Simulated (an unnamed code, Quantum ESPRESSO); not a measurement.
# Lattice dynamics of KI (Pm-3m) in two programs, part 4 of 4

Aim: the phonon dispersion of KI (Pm-3m), checked by a second program.

Quantum ESPRESSO 7.5; DFT LDA, scalar-relativistic, plane waves, JTH PAW pseudopotentials.

So far. Step 9 (Zone-centre analysis): The rule moves no optical mode by more than 0.1 cm⁻¹. Step 11 (The LO-TO splitting (1 0 0)): The field moves one mode, from 88 to 133 cm⁻¹; the others stay.

## (13) A second program

The same cell goes through another code, with its own cutoff. The potentials differ. Its k mesh is centred on Γ.

This step: DFT LDA, scalar-relativistic, plane waves, PseudoDojo norm-conserving pseudopotentials (unnamed code).

input.yaml

```yaml
crystal:
  lattice:
    - [4.124186147, 0.0, 0.0]
    - [0.0, 4.124186147, 0.0]
    - [0.0, 0.0, 4.124186147]
  atoms:
    - { symbol: K, position: [0.0, 0.0, 0.0] }
    - { symbol: I, position: [0.5, 0.5, 0.5] }
kpoints:
  mp_grid: { grid: [6, 6, 6] }
hamiltonian:
  xc: lda
  pseudopotentials: { kind: nc, accuracy: standard }
scf:
  occupations: { method: fixed }
output:
  eigenvalues: true
phonons:
  method: dfpt
  dielectric: true
  rigid_motions: translations
  qmesh: [2, 2, 2]
  temperatures: { t_max: 1000, t_step: 50 }
  qpath:
    path:
      - [[0.0, 0.0, 0.0], [0.0, 0.5, 0.0], [0.5, 0.5, 0.0], [0.0, 0.0, 0.0], [0.5, 0.5, 0.5], [0.0, 0.5, 0.0]]
      - [[0.5, 0.5, 0.5], [0.5, 0.5, 0.0]]
    npoints: 12
```

The run is started by

```bash
$ dft run input.yaml --threads 4 --pin off --max-ram 8192MiB --backend cpu --events-out ev --progress --plain --runs-dir out
```

Log:

```text
Engine: dft, aarch64-unknown-linux-gnu
Pseudopotentials: kind: nc
Pseudopotential: K, nc, valence charge 9, recommended cutoff 979.609905 eV (normal), K.nc.paw (PseudoDojo's, or run here from an input of PseudoDojo's; its table is named by hamiltonian.pseudopotentials.accuracy)
Pseudopotential: I, nc, valence charge 7, recommended cutoff 952.398519 eV (normal), I.nc.paw (PseudoDojo's, or run here from an input of PseudoDojo's; its table is named by hamiltonian.pseudopotentials.accuracy)
Functional definition: SPW92
  exchange = slater_x
  correlation = pw_c
Crystal: 2 atoms, lattice volume = 70.148 Å³
Basis set: ecut = 979.609905 eV, 4945 PW (Γ), exchange–correlation on 90×90×90 points (8 copies of the dense FFT grid, shifted against one another)
Bands: 12, of which v1, the nominal top of the filled ones, is band 8 counted from 1 (7 counted from 0)
Symmetry: 48 space group operations
k-points: 40 of 216 (irreducible under 8 space group operations, time reversal used)
Non-local potential: K, projectors of the file, l = 0: 2, l = 1: 2, l = 2: 2
Non-local potential: I, projectors of the file, l = 0: 2, l = 1: 2, l = 2: 2, l = 3: 2
Initial density: superposition of atomic densities (chi_scale 0.1, normalization cell, long waves kept (reshape's long-wave potential 0.00 eV rms))
Initial wavefunctions: pseudopotential atomic-orbital guess
Functional: x = slater, c = lda
SCF iter   1: F=—  HF=-1171.775270 eV  |F-HF|=—  |Δ(HF+E_count)|=         —  Δρ=2.97e-2  dr2=1.07e0  ethr=3.10e-3  ⟨swp⟩=6.2  Hψ=3092  notcnv=0  defer=65
preconditioner: auto → none  [insulator: Δε(μ)=2.503 eV  Ē_g=13.788 eV  n_scr=6 (ndim 8)  ℏωp=16.6 eV  f_vac=0.000  ε∞_Penn≈2.4]
SCF iter   2: F=—  HF=-1171.280226 eV  |F-HF|=—  |Δ(HF+E_count)|=   4.95e-1  Δρ=6.00e-3  dr2=2.79e-2  ethr=3.10e-3  ⟨swp⟩=3.7  Hψ=1467  notcnv=0  defer=60
SCF iter   3: F=—  HF=-1171.274383 eV  |F-HF|=—  |Δ(HF+E_count)|=   5.84e-3  Δρ=2.98e-3  dr2=4.46e-3  ethr=1.74e-4  ⟨swp⟩=4.0  Hψ=903  notcnv=0  defer=70
SCF iter   4: F=—  HF=-1171.274165 eV  |F-HF|=—  |Δ(HF+E_count)|=   2.18e-4  Δρ=3.76e-4  dr2=1.27e-4  ethr=2.79e-5  ⟨swp⟩=2.7  Hψ=664  notcnv=0  defer=72
SCF iter   5: F=—  HF=-1171.274189 eV  |F-HF|=—  |Δ(HF+E_count)|=   2.35e-5  Δρ=5.15e-5  dr2=2.40e-6  ethr=7.94e-7  ⟨swp⟩=2.9  Hψ=871  notcnv=0  defer=70
SCF iter   6: F=—  HF=-1171.274194 eV  |F-HF|=—  |Δ(HF+E_count)|=   5.32e-6  Δρ=9.73e-6  dr2=8.65e-8  ethr=1.50e-8  ⟨swp⟩=2.4  Hψ=744  notcnv=0  defer=70
SCF iter   7: F=—  HF=-1171.274169 eV  |F-HF|=—  |Δ(HF+E_count)|=   2.50e-5  Δρ=1.14e-6  dr2=1.09e-9  ethr=5.41e-10  ⟨swp⟩=2.1  Hψ=803  notcnv=0  defer=61
SCF iter   8: F=-1171.274169 eV  HF=-1171.274169 eV  |F-HF|=5.73e-11  |Δ(HF+E_count)|=  4.59e-11  Δρ=2.60e-7  dr2=6.74e-11  ethr=1.00e-12  ⟨swp⟩=14.8  Hψ=4988  notcnv=0
SCF 1 converged in 8 iterations: F = -1171.274169 eV  dr2 = 6.74e-11
DFPT response loops at Γ: preconditioner auto → none (the input reference at scf.mixing.eps_inf says where Resta's filter doesn't serve); β = 0.50; Broyden in place of MSR1
── the response to a field inside a basis, on 8×8×8 k-points: an SCF that follows is theirs, and a resumed run solves both again ──
Bands: 9, of which v1, the nominal top of the filled ones, is band 8 counted from 1 (7 counted from 0)
k-points: 20 of 512
Initial density: handed on by an earlier stage of this run
Initial wavefunctions: pseudopotential atomic-orbital guess (no wavefunctions were taken with the density)
Eigensolver: Dense (20 Hₖ)
SCF iter   1: F=—  HF=-1171.273177 eV  |F-HF|=—  |Δ(HF+E_count)|=         —  Δρ=6.83e-5  dr2=1.45e-6  ethr=1.00e-1
preconditioner: auto → none  [insulator: Δε(μ)=3.820 eV  Ē_g=12.483 eV  n_scr=6 (ndim 8)  ℏωp=16.6 eV  f_vac=0.000  ε∞_Penn≈2.8]
SCF iter   2: F=-1171.273177 eV  HF=-1171.273177 eV  |F-HF|=1.42e-7  |Δ(HF+E_count)|=   1.52e-8  Δρ=3.13e-5  dr2=8.81e-8  ethr=9.09e-9
SCF 1 converged in 2 iterations: F = -1171.273177 eV  dr2 = 8.81e-8
DFPT response loops at Γ: mixed as the last ones told, above
WARN: field response: ε∞ stands inside a basis, on 8×8×8 points; the force constants stand on the 6×6×6 k-mesh, whose period is 12.49 times the interband length at k = (0.0000, 0.0000, 0.0000), direct gap 3.750 eV, under 14: take them and everything formed from them as unconverged, and compare with a denser kpoints.mp_grid
NSCF: frozen V_eff on 20 k-points
NSCF: frozen V_eff on 128 k-points
DFPT response loops at q = (0, 0, -0.5) (fractional): preconditioner auto → Resta (q_TF=auto, 2.133 Å⁻¹)  ε∞=4.3 (no band partly filled); β = 1.00, the filter's whole step (`scf.mixing.beta` (0.50) is not read by the response loops at its default; to damp them type it under 1.00, their step now; it binds the ground state too); Broyden in place of MSR1
NSCF: frozen V_eff on 128 k-points
DFPT response loops at q = (0, -0.5, -0.5) (fractional): mixed as the last ones told, above
NSCF: frozen V_eff on 80 k-points
DFPT response loops at q = (-0.5, -0.5, -0.5) (fractional): preconditioner auto → none (the input reference at scf.mixing.eps_inf says where Resta's filter doesn't serve); β = 0.50; Broyden in place of MSR1
SCF converged after 8 iterations
Free energy (F): -1171.274169 eV
Harris-Foulkes:  -1171.274169 eV  (|F-HF|=5.73e-11)
Internal energy: -1171.274169 eV  (E = F + TS)
E sigma→0 (E₀):  -1171.274169 eV
Fermi energy:    3.704746 eV
--- Per-component energies (eV) ---
  E_band       = -105.462284
  E_kinetic    = 366.586363
  E_local      = -826.709903  (includes V_loc(G=0)·N_el)
  E_nonlocal   = 172.267980
  E_hartree    = 215.422083
  E_xc         = -278.522855
  E_vxc        = -248.450797  (∫ρ·V_xc dr)
  E_ewald      = -820.317837
  E_smearing   = -0.000000  (= −TS)
  E_closure    = 0.000000  (closes the sum)
  Σ components = -1171.274169   (vs F -1171.274169, Δ=0.00e0)
--- Band table (eV; the first three rows and the last of 40) ---
  k-point 0: bands = [... 4 lower, -7.9140, 3.2661, 3.2661, 3.2661, 7.0162, 7.9904, 7.9904, 12.0608]
  k-point 1: bands = [... 4 lower, -7.7680, 2.4485, 3.2795, 3.2795, 7.6269, 8.2049, 8.8601, 11.9677]
  k-point 2: bands = [... 4 lower, -7.5101, 1.3309, 3.3056, 3.3056, 8.5935, 8.8245, 10.5099, 11.6170]
  k-point 39: bands = [... 4 lower, -7.1995, 1.6220, 1.6220, 1.6220, 9.1946, 9.1946, 9.1946, 12.7764]
--- Phonons (Γ-DFPT): 2 representative perturbations + reference, on 40 of 216 k-points (Σ response iterations 7) ---
  k mesh reduced under 8 symmetry operations, with k and −k counted as one. Each operation leaves every solved perturbation unchanged. A smaller set is not considered because the run solves the response to a homogeneous field
  ASR residual: 8.666e-4 → 0.000e0 eV/Å²; symmetrization residual: 2.204e-7 eV/Å²
  ASR residual per site (eV/Å²): 8.67e-4 5.71e-5
  Γ frequencies (cm⁻¹): 0.00 0.00 0.00 87.35 87.35 87.35
  ε∞ (high-frequency dielectric tensor):
        3.573575    -0.000000     0.000000
       -0.000000     3.573575     0.000000
        0.000000     0.000000     3.573575
  ε⁰ (static dielectric tensor: ions relaxed, cell fixed):
        8.195613     0.000000     0.000000
        0.000000     8.195613     0.000000
        0.000000     0.000000     8.195613
  ε⁰ − ε∞ (ionic part):
        4.622037     0.000000     0.000000
        0.000000     4.622037     0.000000
        0.000000     0.000000     4.622037
  softest optical mode at Γ: 87.35 cm⁻¹; the repairs (sum rule, projections) moved no ω² at Γ by more than (2.46 cm⁻¹)²
  Born effective charges Z* (e; rows j = field, columns β = displacement):
    site 0:
         1.22581   -0.00000    0.00000
         0.00000    1.22581    0.00000
         0.00000    0.00000    1.22581
    site 1:
        -1.22581    0.00000   -0.00000
        -0.00000   -1.22581    0.00000
        -0.00000    0.00000   -1.22581
  Z* charge neutrality: 2.848e-3 e pre-enforcement
  solved inside a basis spanned on kpoints, on 8×8×8 k-points, its susceptibility summed on 10×10×10: ε∞ is read to err by 1.1e-2, Z* by 1.2e-2 e (field_mesh: kpoints solves on kpoints); Z* is corrected for what the basis lacks
  optical modes at Γ without the LO–TO term, one row a degenerate level:
      ω (cm⁻¹)  modes    IR ((D/Å)²/amu)
         87.35      3             3.4794
  optical modes at Γ + LO–TO along q̂ = [1.0000, 0.0000, 0.0000]:
      ω (cm⁻¹)  modes    IR ((D/Å)²/amu)
         87.35      2             2.3196
        132.28      1             1.1598
  optical modes at Γ + LO–TO along q̂ = [0.0000, 1.0000, 0.0000]:
      ω (cm⁻¹)  modes    IR ((D/Å)²/amu)
         87.35      2             2.3196
        132.28      1             1.1598
  optical modes at Γ + LO–TO along q̂ = [0.0000, 0.0000, 1.0000]:
      ω (cm⁻¹)  modes    IR ((D/Å)²/amu)
         87.35      2             2.3196
        132.28      1             1.1598
--- Phonons (arbitrary-q DFPT): 4 irreducible q on the 2×2×2 mesh ---
  q = [0.0000, 0.0000, 0.0000] (star 1, of the zone-centre solve; hermiticity 5.26e-7, symmetrization 1.19e-14): -0.00 0.00 0.00 87.35 87.35 87.35
  q = [0.0000, 0.0000, -0.5000] (star 3, 4 solved perturbations in 208 linear systems a pass and spin channel, the states on 64 of 216 k-point pairs; hermiticity 5.34e-14, symmetrization 2.87e-13): 37.38 37.38 72.50 72.50 81.47 137.09
  q = [0.0000, -0.5000, -0.5000] (star 3, 4 solved perturbations in 208 linear systems a pass and spin channel, the states on 64 of 216 k-point pairs; hermiticity 1.90e-7, symmetrization 3.59e-13): 27.28 65.46 65.46 69.02 107.60 107.60
  q = [-0.5000, -0.5000, -0.5000] (star 1, 2 solved perturbations on 40 of 216 k-point pairs; hermiticity 1.76e-13, symmetrization 1.42e-12): 70.99 70.99 70.99 101.89 101.89 101.89
  sum rule: each row above includes the acoustic sum rule's correction from the zone centre's row sums; it moved no ω² by more than (2.46 cm⁻¹)²
  mesh force constants: q→R imaginary residual 1.32e-17; ASR residual 8.666e-4 → 0.000e0 eV/Å²; symmetrization residual 6.661e-16 eV/Å²
  interpolated dispersion: 75 rows × 6 modes
  density of states and harmonic sums: on the 16×16×16 q-mesh, interpolated from the force constants of a 2×2×2 supercell (with the dipole–dipole term)
  largest difference from the sums on the solved wave vectors: F 8.29e-2 eV, S 1.15e-4 and C_V 3.22e-5 eV/K
  zero-point energy: 0.027862 eV/cell   skipped modes (ω ≤ 0): 3   left out of the sums: 1.22e-4 of the cell's modes: C_V's classical limit lies that fraction below 3 k_B per atom; for a crystal, a wire or a layer, F and S can be off by more, and a phonons.interpolated_qmesh denser along its periods is the remedy for the sampling
```

Wall time 43 s (4 threads of Arm Neoverse V2, shared host); peak memory 0.85 GiB.

Read from the output:

```
gap on the k-mesh                                : 3.311 eV
sum-rule residual before enforcement             : 8.67e-4 eV/Å²
miss of the charge sum rule                      : 0.002848 e
estimated error of the dielectric tensor         : 0.01070
estimated error of the Born charges              : 0.01153 e
lowest frequency on the path                     : 0 cm⁻¹
mean frequency                                   : 74.9 cm⁻¹
Debye temperature (second moment)                : 149 K
logarithmic mean frequency                       : 68.9 cm⁻¹
highest optical zone-centre mode (no LO-TO term) : 87.35 cm⁻¹
lowest optical zone-centre mode                  : 87.35 cm⁻¹
mean high-frequency dielectric constant          : 3.574
largest Born charge in size (third of the trace) : 1.226 e
mean static dielectric constant                  : 8.196
```

Transverse modes. Lines of the infrared spectrum (strongest = 100):

```tsv
position (cm⁻¹)	label	IR intensity ((D/Å)²/amu), degenerate modes summed, relative
87	T1u	100
```

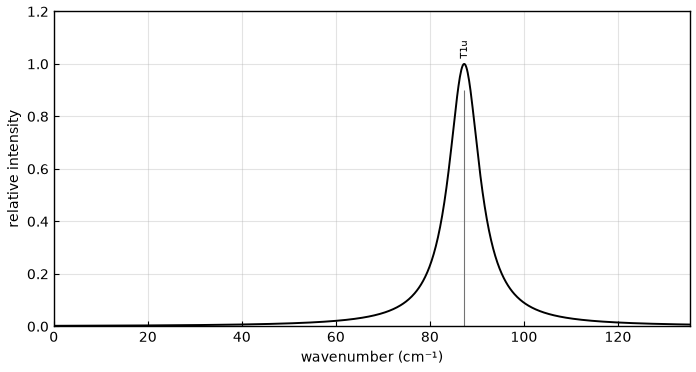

The infrared spectrum, broadened with Lorentzians of width 8 cm⁻¹; bars mark the lines.

The log warns that the force constants on this k mesh are to be taken as unconverged.

## (14) Side by side: QE JTH and the unnamed code, PseudoDojo

Numbers from this step:

| Property | Result |
| --- | --- |
| root-mean-square difference | 0.76 cm⁻¹ |
| largest difference | 0.99 cm⁻¹ |
| root-mean-square difference on the path | 0.7 cm⁻¹ |
| largest difference on the path | 1 cm⁻¹ |

The 12 of 21 modes that differ most. Frequencies side by side:

```tsv
q (reciprocal lattice)	mode	QE JTH (cm⁻¹)	unnamed code, PseudoDojo (cm⁻¹)
0 0 0	4	88.31	87.35
0 0 0	5	88.31	87.35
0 0 0	6	88.31	87.35
0 0 -0.5	3	73.49	72.5
0 0 -0.5	4	73.49	72.5
0 0 -0.5	6	137.8	137.1
0 -0.5 -0.5	4	69.98	69.02
0 -0.5 -0.5	5	108.5	107.6
0 -0.5 -0.5	6	108.5	107.6
-0.5 -0.5 -0.5	4	102.8	101.9
-0.5 -0.5 -0.5	5	102.8	101.9
-0.5 -0.5 -0.5	6	102.8	101.9
```

The two runs side by side. Further quantities:

```tsv
quantity	QE JTH	unnamed code, PseudoDojo
mean ε∞	3.618	3.574
largest Born charge in size (e; the first before, the second after the charge sum rule)	1.248	1.226
```

The interpolated bands of the two lie on top of each other.

At the solved wavevectors the largest difference (acoustic modes at Γ apart) is 0.7 % of the highest mode.

## (15) Outcome

| Quantity | Value |
| --- | --- |
| space group after relaxation | Pm-3m |
| volume per atom | 35.1 Å³ |
| gap on the k-mesh | 3.31 eV |
| highest optical zone-centre mode (no LO-TO term) | 88.3 cm⁻¹ |
| highest mode moved by the LO-TO term | 133.2 cm⁻¹ |
| mean high-frequency dielectric constant | 3.62 |
| largest Born charge in size (third of the trace) | 1.25 e |
| mean static dielectric constant | 8.24 |
| q mesh | 2×2×2 |
| lowest mode on the q mesh (acoustic ones at the zone centre apart) | 27.9 cm⁻¹ |
| zero-point energy per atom | 14.1 meV |
| heat capacity at 300 K | 24.6 J/(mol atoms K) |
| vibrational entropy at 300 K | 52.5 J/(mol atoms K) |
| imaginary modes on the q mesh | none |
| largest difference from the unnamed code, PseudoDojo | 0.99 cm⁻¹ |

In words: KI (Pm-3m) is dynamically stable on the 2×2×2 mesh; its spectrum reaches 138 cm⁻¹. At the LDA level the optical modes of KI (Pm-3m) at the zone centre (no LO-TO term) lie at 88 cm⁻¹. Along the directions run, the highest mode that the macroscopic field moves lies at 133 cm⁻¹. Lattice motion raises the mean dielectric constant from 3.618 to 8.238. The Born charge of I is -1.248 e against a formal charge of -1, somewhat above it. The Lyddane-Sachs-Teller relation holds: (ωLO/ωTO)² is 2.28 and ε₀/ε∞ is 2.28. QE JTH and the unnamed code, PseudoDojo agree to 0.99 cm⁻¹ (0.7 % of the highest mode compared) on all solved modes but the acoustic ones at Γ, without the LO-TO term. These are harmonic frequencies at zero temperature: anharmonic shifts and linewidths and thermal expansion are left out. Spin-orbit coupling is left out, which can matter for the heavy elements here. The unnamed code's log warns that force constants on this k mesh are to be taken as unconverged, an error that the frequencies of both programs share. The q mesh stands for a supercell only 8.2 Å across, so branches between the solved wavevectors are rough. The structure comes from a database and need not be the phase that is stable at ambient conditions.

[Host names and launcher messages were left out of these logs when they were recorded.]

[Logs are printed without paths, hosts, clocks, repeated set-up lines and the standing remarks that a program may print on its own settings, such as how far it seeks lower states.]

[Hosts, paths, dates, database ids (printed as entryN), source tags and the programs' standing remarks are cut or masked in the printed files.]
